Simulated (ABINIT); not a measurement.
**Run report: Hf$_{3}$Ti, positron calculation (part 1 of 2)**

The run: positron calculation of Hf$_{3}$Ti (4 atoms in the cell). Method and program: Kohn-Sham DFT of a periodic cell, LDA, JTH PAW LDA v2.0, no spin polarisation (ABINIT 10.8.3).

The structure was made by swapping elements on the sites of another compound; it need not be a known phase.

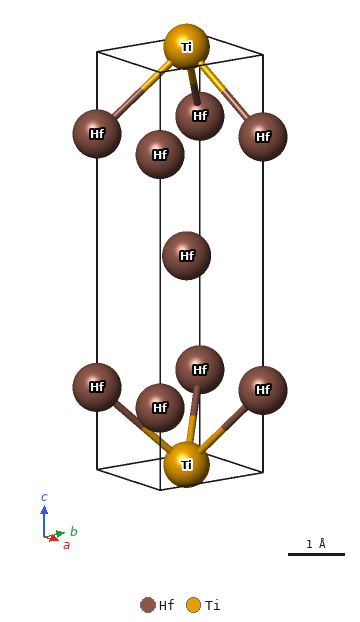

*The structure as given in the input (ball-and-stick view of the cell of the calculation, seen slightly off an axis). An atom can appear more than once, as a periodic image.*

Input:
```
ndtset 2

pp_dirpath "./"
pseudos "Hf.LDA_PW-JTH.xml, Ti.LDA_PW-JTH.xml"

structure "poscar:POSCAR"
natom 4

ecut 462.593566 eV
pawecutdg 34.0
pawovlp 30

ixc 7

nstep 80
nline 6

iomode 3
prteig 0
prtebands 0
prtwf 0

kptopt1 1
ngkpt1 7 7 3
nshiftk1 1
shiftk1 0.0 0.0 0.0
nband1 29
occopt1 3
tsmear1 0.2 eV
tolvrs1 1.0e-10
prtden1 1

positron2 1
ixcpositron2 1
getden2 1
kptopt2 0
nkpt2 1
kpt2 0.0 0.0 0.0
nband2 1
occopt2 2
occ2 1.0
posocc2 1.0
toldfe2 1.0e-7
nline2 10
nnsclo2 2
optforces2 0
optstress2 0
prtden2 0
```

File POSCAR:
```
Hf3Ti
1.0
    3.0069887300      0.0000000000      0.0000000000
   -1.5034943600      2.6041286300      0.0000000000
    0.0000000000      0.0000000000      7.5656822100
Hf Ti
3 1
Direct
    0.3333333300      0.6666666700      0.5000000000  Hf
    0.0000000000      0.0000000000      0.8033263700  Hf
    0.0000000000      0.0000000000      0.1966736300  Hf
    0.3333333300      0.6666666700      0.0000000000  Ti
```

Command:
```bash
abinit run.abi > log 2>&1
```

What the program printed:
```
.Version 10.8.3 of ABINIT
 DATASET    1 : space group P-6 m 2 (#187); Bravais hP (primitive hexag.)
================================================================================
 Values of the parameters that define the memory need for DATASET  1.
     intxc =       0    ionmov =       0      iscf =      17    lmnmax =      18
     lnmax =       6     mgfft =      54  mpssoang =       3    mqgrid =    3753
     natom =       4  nloc_mem =       2    nspden =       1   nspinor =       1
    nsppol =       1      nsym =      12    n1xccc =       1    ntypat =       2
    occopt =       3   xclevel =       1
       mpw =        1347          nfft =       31104          nkpt =          16
 PAW method is used; the additional fine FFT grid is defined by:
   mgfftf=        80    nfftf =     72000
================================================================================
================================================================================

 DATASET    2 : space group P-6 m 2 (#187); Bravais hP (primitive hexag.)
================================================================================
 Values of the parameters that define the memory need for DATASET  2.
     intxc =       0    ionmov =       0      iscf =      17    lmnmax =      18
     lnmax =       6     mgfft =      54  mpssoang =       3    mqgrid =    3753
     natom =       4  nloc_mem =       2    nspden =       1   nspinor =       1
    nsppol =       1      nsym =      12    n1xccc =       1    ntypat =       2
    occopt =       2   xclevel =       1
       mpw =         656          nfft =       31104          nkpt =           1
 PAW method is used; the additional fine FFT grid is defined by:
   mgfftf=        80    nfftf =     72000
================================================================================
================================================================================

--------------------------------------------------------------------------------
------------- Echo of variables that govern the present computation ------------
--------------------------------------------------------------------------------
 -outvars: echo values of preprocessed input variables --------
            acell      1.0000000000E+00  1.0000000000E+00  1.0000000000E+00 Bohr
              amu      1.78490000E+02  4.78800000E+01
             ecut      1.70000000E+01 Hartree
           getden1          0
           getden2          1
              ixc           7
           jdtset        1    2
           kptopt1          1
           kptopt2          0
         kptrlatt        7    0    0      0    7    0      0    0    3
          kptrlen1     3.97766961E+01
          kptrlen2     3.00000000E+01
            natom           4
            nband1         29
            nband2          1
           ndtset           2
            ngfft          24      24      54
          ngfftdg          30      30      80
             nkpt1         16
             nkpt2          1
            nline1          6
            nline2         10
           nnsclo1          0
           nnsclo2          2
            nstep          80
             nsym          12
           ntypat           2
           occopt1          3
           occopt2          2
        optforces1          2
        optforces2          0
        optstress1          1
        optstress2          0
        pawecutdg      3.40000000E+01 Hartree
          pawovlp      3.0000000000E+01
         positron1          0
         positron2          1
           prtden1          1
           prtden2          0
        prtebands           0
           prteig           0
            prtwf           0
            rprim      5.6823851634E+00  0.0000000000E+00  0.0000000000E+00
                      -2.8411925722E+00  4.9210899073E+00  0.0000000000E+00
                       0.0000000000E+00  0.0000000000E+00  1.4297067333E+01
           shiftk1     0.00000000E+00  0.00000000E+00  0.00000000E+00
           shiftk2     5.00000000E-01  5.00000000E-01  5.00000000E-01
          spgroup         187
           toldfe1     0.00000000E+00 Hartree
           toldfe2     1.00000000E-07 Hartree
           tolvrs1     1.00000000E-10
           tolvrs2     0.00000000E+00
           tsmear1     7.34986444E-03 Hartree
           tsmear2     1.00000000E-02 Hartree
            typat      1  1  1  2
           useylm           1
           xangst     -1.1701610113E-08  1.7360857620E+00  3.7828411050E+00
                      -1.5034943598E-08  8.6804286175E-09  6.0777120263E+00
                      -1.5034943598E-08  8.6804286175E-09  1.4879701837E+00
                      -1.1701610113E-08  1.7360857620E+00  0.0000000000E+00
            xcart     -2.2112838345E-08  3.2807266213E+00  7.1485336663E+00
                      -2.8411925718E-08  1.6403632743E-08  1.1485211202E+01
                      -2.8411925718E-08  1.6403632743E-08  2.8118561306E+00
                      -2.2112838345E-08  3.2807266213E+00  0.0000000000E+00
             xred      3.3333333000E-01  6.6666667000E-01  5.0000000000E-01
                      -3.3333333501E-09  3.3333332761E-09  8.0332637000E-01
                      -3.3333333501E-09  3.3333332761E-09  1.9667363000E-01
                       3.3333333000E-01  6.6666667000E-01  0.0000000000E+00
            znucl       72.00000   22.00000

================================================================================

 chkinp: Checking input parameters for consistency, jdtset=   1.

 chkinp: Checking input parameters for consistency, jdtset=   2.

================================================================================
== DATASET  1 ==================================================================

--- !DatasetInfo
iteration_state: {dtset: 1, }
dimensions: {natom: 4, nkpt: 16, mband: 29, nsppol: 1, nspinor: 1, nspden: 1, mpw: 1347, }
cutoff_energies: {ecut:  17.0, pawecutdg:  34.0, }
electrons: {nelect:   4.80000000E+01, charge:   0.00000000E+00, occopt:   3.00000000E+00, tsmear:   7.34986444E-03, }
meta: {optdriver: 0, ionmov: 0, optcell: 0, iscf: 17, paral_kgb: 0, }
...

 Exchange-correlation functional for the present dataset will be:
  LDA: Perdew-Wang 92 LSD fit to Ceperley-Alder data - ixc=7
  J.P.Perdew and Y.Wang, PRB 45, 13244 (1992)

 Real(R)+Recip(G) space primitive vectors, cartesian coordinates (Bohr,Bohr^-1):
 R(1)=  5.6823852  0.0000000  0.0000000  G(1)=  0.1759824  0.1016035  0.0000000
 R(2)= -2.8411926  4.9210899  0.0000000  G(2)=  0.0000000  0.2032070  0.0000000
 R(3)=  0.0000000  0.0000000 14.2970673  G(3)=  0.0000000  0.0000000  0.0699444
 Unit cell volume ucvol=  3.9979645E+02 bohr^3
 Angles (23,13,12)=  9.00000000E+01  9.00000000E+01  1.20000000E+02 degrees

 Coarse grid specifications (used for wave-functions):

 getcut: wavevector=  0.0000  0.0000  0.0000  ngfft=  24  24  54
         ecut(hartree)=     17.000   => boxcut(ratio)=   2.03497

 Fine grid specifications (used for densities):

 getcut: wavevector=  0.0000  0.0000  0.0000  ngfft=  30  30  80
         ecut(hartree)=     34.000   => boxcut(ratio)=   2.01283

--- Pseudopotential description ------------------------------------------------
- pspini: atom type   1  psp file is ./Hf.LDA_PW-JTH.xml
 Pseudopotential format is: paw10
 basis_size (lnmax)=  6 (lmn_size= 18), orbitals=   0   0   1   1   2   2
 Spheres core radius: rc_sph= 2.41119446
 Shapefunction is SIN type: shapef(r)=[sin(pi*r/rshp)/(pi*r/rshp)]**2
 Radius for shape functions =  2.41119446
 Compensation charge density is not taken into account in XC energy/potential

- pspini: atom type   2  psp file is ./Ti.LDA_PW-JTH.xml
 Pseudopotential format is: paw10
 basis_size (lnmax)=  6 (lmn_size= 18), orbitals=   0   0   1   1   2   2
 Spheres core radius: rc_sph= 2.30802695
 Shapefunction is BESSEL type: shapef(r,l)=aa(1,l)*jl(q(1,l)*r)+aa(2,l)*jl(q(2,l)*r)
 Radius for shape functions =  2.01037111
 Compensation charge density is not taken into account in XC energy/potential

   1.43590276E+04                                ecore*ucvol(ha*bohr**3)
--------------------------------------------------------------------------------

================================================================================

--- !BeginCycle
iteration_state: {dtset: 1, }
solver: {iscf: 17, nstep: 80, nline: 6, wfoptalg: 10, }
tolerances: {tolvrs: 1.00E-10, }
...

     iter   Etot(hartree)      deltaE(h)  residm     nres2
 ETOT  1  -206.62846738820    -2.066E+02 2.745E+00 4.036E+00
 ETOT  2  -209.40858862819    -2.780E+00 3.342E-02 9.642E+00
 ETOT  3  -209.37710052939     3.149E-02 2.020E-02 1.622E+00
 ETOT  4  -209.37819966240    -1.099E-03 5.662E-03 1.494E+00
 ETOT  5  -209.37253437927     5.665E-03 3.402E-03 1.981E-01
 ETOT  6  -209.37264753085    -1.132E-04 9.489E-04 4.205E-02
 ETOT  7  -209.37263331593     1.421E-05 2.260E-04 1.095E-02
 ETOT  8  -209.37259701158     3.630E-05 4.070E-04 5.338E-04
 ETOT  9  -209.37259959546    -2.584E-06 2.926E-05 3.021E-04
 ETOT 10  -209.37259851237     1.083E-06 3.276E-05 8.306E-05
 ETOT 11  -209.37259822494     2.874E-07 8.195E-06 9.049E-06
 ETOT 12  -209.37259823534    -1.040E-08 9.106E-06 1.440E-06
 ETOT 13  -209.37259823279     2.552E-09 6.011E-06 2.901E-07
 ETOT 14  -209.37259823423    -1.443E-09 3.199E-06 7.602E-08
 ETOT 15  -209.37259823408     1.571E-10 5.118E-06 1.307E-08
 ETOT 16  -209.37259823408    -3.411E-13 2.720E-06 1.530E-09
 ETOT 17  -209.37259823409    -1.648E-11 4.477E-06 3.347E-10
 ETOT 18  -209.37259823411    -1.651E-11 2.372E-06 5.876E-11

 At SCF step   18       nres2   =  5.88E-11 < tolvrs=  1.00E-10 =>converged.

 Cartesian components of stress tensor (hartree/bohr^3)
  sigma(1 1)= -1.92223190E-03  sigma(3 2)=  0.00000000E+00
  sigma(2 2)= -1.92223197E-03  sigma(3 1)=  0.00000000E+00
  sigma(3 3)= -2.34727338E-03  sigma(2 1)= -1.68795612E-10

--- !ResultsGS
iteration_state: {dtset: 1, }
comment   : Summary of ground state results
lattice_vectors:
- [  5.6823852,   0.0000000,   0.0000000, ]
- [ -2.8411926,   4.9210899,   0.0000000, ]
- [  0.0000000,   0.0000000,  14.2970673, ]
lattice_lengths: [   5.68239,    5.68239,   14.29707, ]
lattice_angles: [ 90.000,  90.000, 120.000, ] # degrees, (23, 13, 12)
lattice_volume:   3.9979645E+02
convergence: {deltae: -1.651E-11, res2:  5.876E-11, residm:  2.372E-06, diffor: null, }
etotal    :  -2.09372598E+02
entropy   :   0.00000000E+00
fermie    :   2.47826015E-02
cartesian_stress_tensor: # hartree/bohr^3
- [ -1.92223190E-03,  -1.68795612E-10,   0.00000000E+00, ]
- [ -1.68795612E-10,  -1.92223197E-03,   0.00000000E+00, ]
- [  0.00000000E+00,   0.00000000E+00,  -2.34727338E-03, ]
pressure_GPa:   6.0722E+01
xred      :
- [  3.3333E-01,   6.6667E-01,   5.0000E-01, Hf]
- [ -3.3333E-09,   3.3333E-09,   8.0333E-01, Hf]
- [ -3.3333E-09,   3.3333E-09,   1.9667E-01, Hf]
- [  3.3333E-01,   6.6667E-01,   0.0000E+00, Ti]
cartesian_forces: # hartree/bohr
- [ -9.09807885E-27,  -1.75092607E-27,  -0.00000000E+00, ]
- [  2.72942366E-26,   8.92972306E-26,  -1.14505808E-01, ]
- [ -2.12288507E-26,  -7.87916740E-26,   1.14505808E-01, ]
- [  3.03269295E-27,  -8.75463046E-27,  -0.00000000E+00, ]
force_length_stats: {min:   9.26503000E-27, max:   1.14505808E-01, mean:   5.72529041E-02, }
...

 Integrated electronic density in atomic spheres:
 ------------------------------------------------
 Atom  Sphere_radius  Integrated_density
    1        2.41119          9.79096221
    2        2.41119         10.24318813
    3        2.41119         10.24318813
    4        2.30803         11.39926997

================================================================================

 ----iterations are completed or convergence reached----

 Mean square residual over all n,k,spin=   90.150E-10; max=  23.722E-07
 reduced coordinates (array xred) for    4 atoms
       0.333333330000      0.666666670000      0.500000000000
      -0.000000003333      0.000000003333      0.803326370000
      -0.000000003333      0.000000003333      0.196673630000
       0.333333330000      0.666666670000      0.000000000000
 rms dE/dt=  6.6834E-01; max dE/dt=  1.6371E+00; dE/dt below (all hartree)
    1       0.000000000000     -0.000000000000      0.000000000000
    2      -0.000000000000     -0.000000000000      1.637097250809
    3       0.000000000000      0.000000000000     -1.637097250809
    4       0.000000000000      0.000000000000      0.000000000000

 cartesian coordinates (angstrom) at end:
    1     -0.00000001170161     1.73608576201376     3.78284110500000
    2     -0.00000001503494     0.00000000868043     6.07771202633288
    3     -0.00000001503494     0.00000000868043     1.48797018366712
    4     -0.00000001170161     1.73608576201376     0.00000000000000

 cartesian forces (hartree/bohr) at end:
    1     -0.00000000000000    -0.00000000000000    -0.00000000000000
    2      0.00000000000000     0.00000000000000    -0.11450580827034
    3     -0.00000000000000    -0.00000000000000     0.11450580827034
    4      0.00000000000000    -0.00000000000000    -0.00000000000000
 frms,max,avg= 4.6746800E-02 1.1450581E-01   0.000E+00  0.000E+00  0.000E+00 h/b
```

The ABINIT run behind this (4 atoms in its input) took 50 s of wall time on one thread of Arm Neoverse V1. The host was shared with other jobs.
